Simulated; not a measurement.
# O_i in ZrO₂ by PBEsol and r²SCAN

An O interstitial, placed in a void with 6 neighbours (O_i) in ZrO₂ (P2₁/c), in a supercell of 96 atoms, run with PBEsol and with r²SCAN, both on r²SCAN geometries, the first with 1 × 1 × 1 k-points, the second with 2 × 2 × 2 k-points. Chemical potentials are those of the pure elements in each functional. For O this is the O-rich limit, where the defect costs the least; other conditions shift all charge states alike. Each panel has its own valence edge at zero. The table lists the levels that lie inside the gap in both.

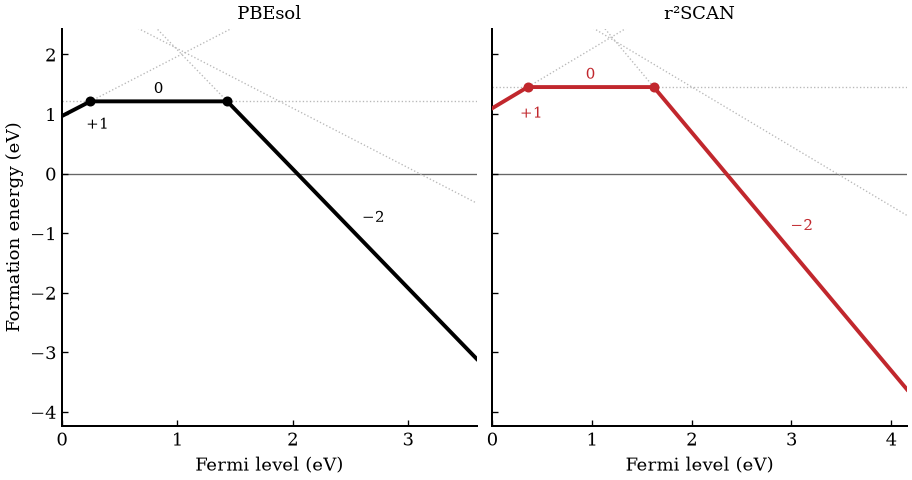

| level above the valence edge (eV) | PBEsol | r²SCAN |
| --- | --- | --- |
| ε(+1/0) | 0.25 | 0.36 |
| ε(0/−2) | 1.43 | 1.62 |
| gap | 3.60 | 4.16 |

The gap opens from 3.60 eV in PBEsol to 4.16 eV in r²SCAN. Through the gap the lowest state goes +1 → 0 → −2 in both. Of the levels inside both gaps, counted from each one's valence edge, ε(0/−2) moves the most, up by 0.19 eV. Under these conditions the neutral defect costs 1.21 eV in PBEsol and 1.45 eV in r²SCAN. The k-points differ too, so differences of a tenth of an eV needn't come from the functional. Charge states from +1 to −2 were run. Only this site was run; in some charge states another one may be lower. Where a line runs below zero the crystal would take up the defect until the Fermi level has moved. Dotted lines continue the other charge states.

Values given without a source come from calculations.

Measured cost of this study's runs, whether or not they are used above, on shared hosts:

| run | level | formula | atoms | charge | k-mesh | cutoff | hardware | runs | wall time |
| --- | --- | --- | --- | --- | --- | --- | --- | --- | --- |
| relaxation of atoms | r2SCAN | Zr32O65 | 97 | -2 to 0 | 1×1×1 | 500 eV | 1 × NVIDIA H100 80GB HBM3 with 6 threads of AMD EPYC 7R13 (Zen 3) | 2 | 22 to 30 s each |
| relaxation of atoms | r2SCAN, spin-polarised | Zr32O65 | 97 | -2 to +1 | 1×1×1 | 500 eV | 1 × NVIDIA H100 80GB HBM3 with 6 threads of AMD EPYC 7R13 (Zen 3) | 4 | 28 to 41 s each |
| relaxation of atoms and bands | r2SCAN | ZrO2 | 12 | 0 | 2×2×2 | 500 eV | 6 threads of AMD EPYC 7R13 (Zen 3) | 1 | 28 s |
| SCF, from a saved state | r2SCAN | Zr32O65 | 97 | -2 to 0 | 2×2×2 | 500 eV | 1 × NVIDIA H100 80GB HBM3 with 6 threads of AMD EPYC 7R13 (Zen 3) | 6 | 7.6 to 12 s each |
| SCF and fields at the nuclei, from a saved state | r2SCAN, spin-polarised | Zr32O65 | 97 | -2 to +1 | 2×2×2 | 500 eV | 1 × NVIDIA H100 80GB HBM3 with 6 threads of AMD EPYC 7R13 (Zen 3) | 4 | 29 to 33 s each |
| SCF and bands | r2SCAN | ZrO2 | 12 | 0 | 4×4×4 | 500 eV | 6 threads of AMD EPYC 7R13 (Zen 3) | 1 | 18 s |
| place-levels (post-processing) | r2SCAN | Zr32O65 | 97 | 0 | – | – | 6 threads of AMD EPYC 7R13 (Zen 3) | 1 | 0.72 s |
| SCF | PBEsol | Zr32O65 | 97 | -2 to 0 | 1×1×1 | 420 eV | 1 × NVIDIA H100 80GB HBM3 with 6 threads of AMD EPYC 7R13 (Zen 3) | 2 | 2.7 to 3.3 s each |
| SCF | PBEsol, spin-polarised | Zr32O65 | 97 | -2 to +1 | 1×1×1 | 420 eV | 1 × NVIDIA H100 80GB HBM3 with 6 threads of AMD EPYC 7R13 (Zen 3) | 4 | 4.9 to 7 s each |
| SCF and bands | PBEsol | ZrO2 | 12 | 0 | 2×2×2 | 420 eV | 6 threads of AMD EPYC 7R13 (Zen 3) | 1 | 18 s |
| place-levels (post-processing) | PBEsol | Zr32O65 | 97 | 0 | – | – | 6 threads of AMD EPYC 7R13 (Zen 3) | 1 | 0.38 s |

Each time is that of one step. Some steps read the files of earlier runs, which need not all be listed here.
